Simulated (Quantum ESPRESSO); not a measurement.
# CoTe2 (Mattagamite): magnetism against volume, part 2 of 2

Aim: follow moments and order energies of CoTe2 (Mattagamite) with volume.

Quantum ESPRESSO 7.5; PBE with U = 3.5 eV on Co d (ortho-atomic projectors); plane waves with GBRV 1.5 PBE potentials, no spin-orbit coupling.

So far, absolute magnetization (μB): step 2 (volume 0.92, ferro ++) 2.85; step 3 (volume 0.92, antiferro +-) 2.44.

The database entry behind the starting cell is an old determination (1938), so it need not match the best structure at ambient conditions.

## 5. Volume 1.08, ferro ++

pw.in

```
&CONTROL
  calculation = 'scf'
  prefix = 'pwscf'
  outdir = './tmp'
  pseudo_dir = './pseudo'
  disk_io = 'nowf'
  tprnfor = .true.
  tstress = .true.
/
&SYSTEM
  ibrav = 0
  celldm(1) = 8
  nat = 6
  ntyp = 2
  ecutwfc = 40
  ecutrho = 280
  nbnd = 42
  occupations = 'smearing'
  smearing = 'fd'
  degauss = 0.00367493
  nspin = 2
  starting_magnetization(1) = 0.1765
  starting_magnetization(2) = 0
/
&ELECTRONS
  conv_thr = 1.2d-08
  electron_maxstep = 150
  mixing_beta = 0.3
/
ATOMIC_SPECIES
Co     58.9332 co_pbe_v1.2.uspp.F.UPF
Te    127.6000 te_pbe_v1.uspp.F.UPF
CELL_PARAMETERS alat
   1.2847183759858    0.0000000000000    0.0000000000000
   0.0000000000000    1.5263452805048    0.0000000000000
   0.0000000000000    0.0000000000000    0.9408180976377
ATOMIC_POSITIONS crystal
Co      0.0000000000    0.0000000000    0.0000000000
Co      0.5000000000    0.5000000000    0.5000000000
Te      0.2200000000    0.3600000000    0.0000000000
Te      0.2800000000    0.8600000000    0.5000000000
Te      0.7800000000    0.6400000000    0.0000000000
Te      0.7200000000    0.1400000000    0.5000000000
K_POINTS automatic
6 6 6 0 0 0
HUBBARD {ortho-atomic}
U Co-3d 3.5000
```

Command:

```sh
> OMP_NUM_THREADS=1 mpirun -n 2 pw.x -nk 2 -in pw.in > pw.out
```

What it wrote:

```text
     [... lines left out ...]
Program PWSCF v.7.5 starts
     [... lines left out ...]
     number of atoms/cell      =            6
     [... lines left out ...]
     number of electrons       =        58.00
     number of Kohn-Sham states=           42
     kinetic-energy cutoff     =      40.0000  Ry
     charge density cutoff     =     280.0000  Ry
     scf convergence threshold =      1.2E-08
     [... lines left out ...]
      8 Sym. Ops., with inversion, found ( 4 have fractional translation)
     [... lines left out ...]
     number of k points=    64  Fermi-Dirac smearing, width (Ry)=  0.0037
     [... lines left out ...]
     iteration # 22     ecut=    40.00 Ry     beta= 0.30
     [... lines left out ...]
     Magnetic moment per site  (integrated on atomic sphere of radius R)
     atom   1 (R=0.255)  charge= 15.8213  magn=  1.3950
     atom   2 (R=0.255)  charge= 15.8213  magn=  1.3950
     atom   3 (R=0.255)  charge=  2.8721  magn= -0.0988
     atom   4 (R=0.255)  charge=  2.8721  magn= -0.0988
     atom   5 (R=0.255)  charge=  2.8721  magn= -0.0988
     atom   6 (R=0.255)  charge=  2.8721  magn= -0.0988
     [... lines left out ...]
     Tr[ns(  1)] (up, down, total) =   4.64452  3.24109  7.88561
     [... lines left out ...]
     Tr[ns(  2)] (up, down, total) =   4.64452  3.24109  7.88561
     [... lines left out ...]
     the Fermi energy is     9.2482 ev
!    total energy              =    -702.73611278 Ry
     estimated scf accuracy    <          7.4E-09 Ry
     smearing contrib. (-TS)   =      -0.00137284 Ry
     [... lines left out ...]
     total magnetization       =     2.00 Bohr mag/cell
     absolute magnetization    =     3.67 Bohr mag/cell
     convergence has been achieved in  22 iterations
     [... lines left out ...]
     Total force =     0.037160     Total SCF correction =     0.000018
     [... lines left out ...]
          total   stress  (Ry/bohr**3)                   (kbar)     P=        4.41
     [... lines left out ...]
```

Elapsed: 3.6 min, on 2 MPI ranks of Intel Xeon 6975P-C (Granite Rapids), shared host; peak memory 0.86 GiB.

Read from the output:

```
smearing term TS       : 0.01868 eV
pressure               : 0.4415 GPa
magnetization          : 2.001 μB
absolute magnetization : 3.666 μB
final state            : ferromagnetic
largest moment         : 1.395 μB
```

## 6. The series

The runs not shown differ from these in the moved quantity alone.

States, by row:

```tsv
volume	ferro ++	antiferro +-	no spin polarisation
0.92	ferromagnetic	antiferromagnetic	non-magnetic
0.96	ferromagnetic	antiferromagnetic	non-magnetic
1	ferromagnetic	antiferromagnetic	non-magnetic
1.04	ferromagnetic	antiferromagnetic	non-magnetic
1.08	ferromagnetic	antiferromagnetic	non-magnetic
```

Largest site moment against volume:

```tsv
volume (factor)	ferro ++ (μB)	antiferro +- (μB)
0.9200	1.15	1.00
0.9600	1.21	1.13
1.0000	1.28	1.25
1.0400	1.34	1.35
1.0800	1.39	1.44
```

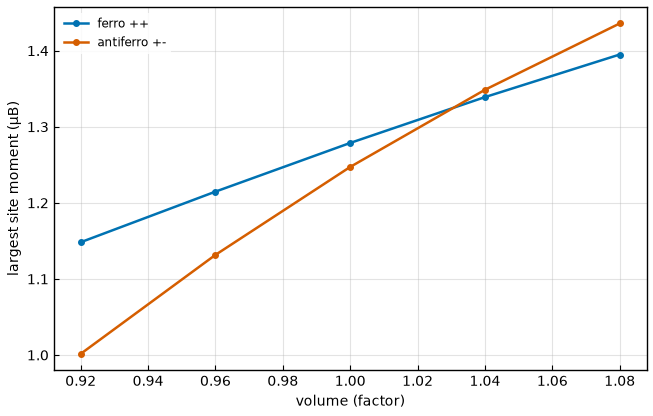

Largest site moment, plotted against volume.

Energy less that of the parallel start against volume; values in meV a seeded atom:

```tsv
volume (factor)	antiferro +-	no spin polarisation
0.9200	133	249
0.9600	137	306
1.0000	138	366
1.0400	137	427
1.0800	134	488
```

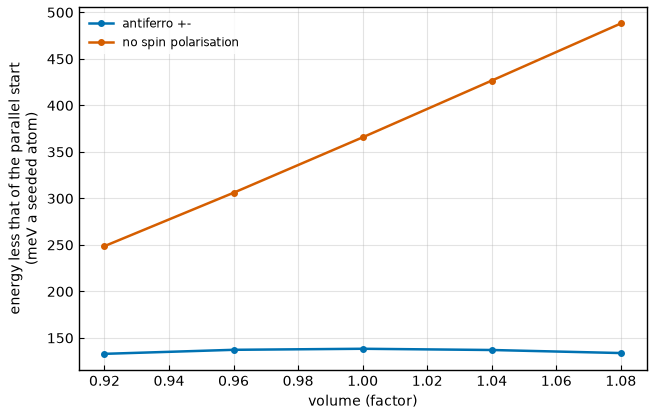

Energy less that of the parallel start, plotted against volume.

Energy over the lowest against volume; values in meV an atom:

```tsv
volume (factor)	ferro ++	antiferro +-	no spin polarisation
0.9200	154	198	236
0.9600	81.7	127	184
1.0000	35.5	81.6	157
1.0400	9.57	55.2	152
1.0800	0	44.6	163
```

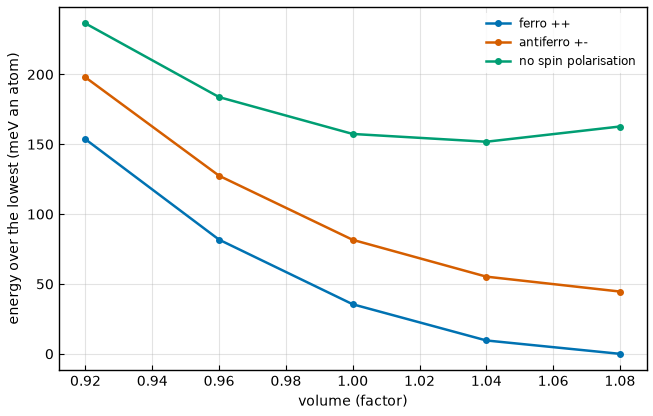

Energy over the lowest, plotted against volume.

## 7. Results

| Quantity | Value |
| --- | --- |
| moment, parallel start | 1.15 to 1.39 μB |
| states met from these starts | antiferromagnetic and ferromagnetic |

The moment of the parallel start goes from 1.15 μB at 0.92 to 1.39 μB at 1.08. The net moment of the cell goes from 2 to 2.00 μB. The radius of the spheres follows the nearest distance, so part of the change of the site moments is the spheres'. The largest moment of the start antiferro +- lies between 1.00 and 1.44 μB. The start antiferro +- lies over the parallel one at every finished point, by 133 to 138 meV a seeded atom.

[Logs and program files are shortened in this print: banners, set-up blocks, solver, clock and traceback lines can be left out without a mark of their own.]

[Logs are printed without paths, hosts, clocks, repeated set-up lines and the standing remarks that a program may print on its own settings, such as how far it seeks lower states.]

[Hosts, paths, dates, database ids (printed as entryN), source tags and the programs' standing remarks are cut or masked in the printed files.]

[Where a cell is said to come from a database of computed structures, the database is the Materials Project.]
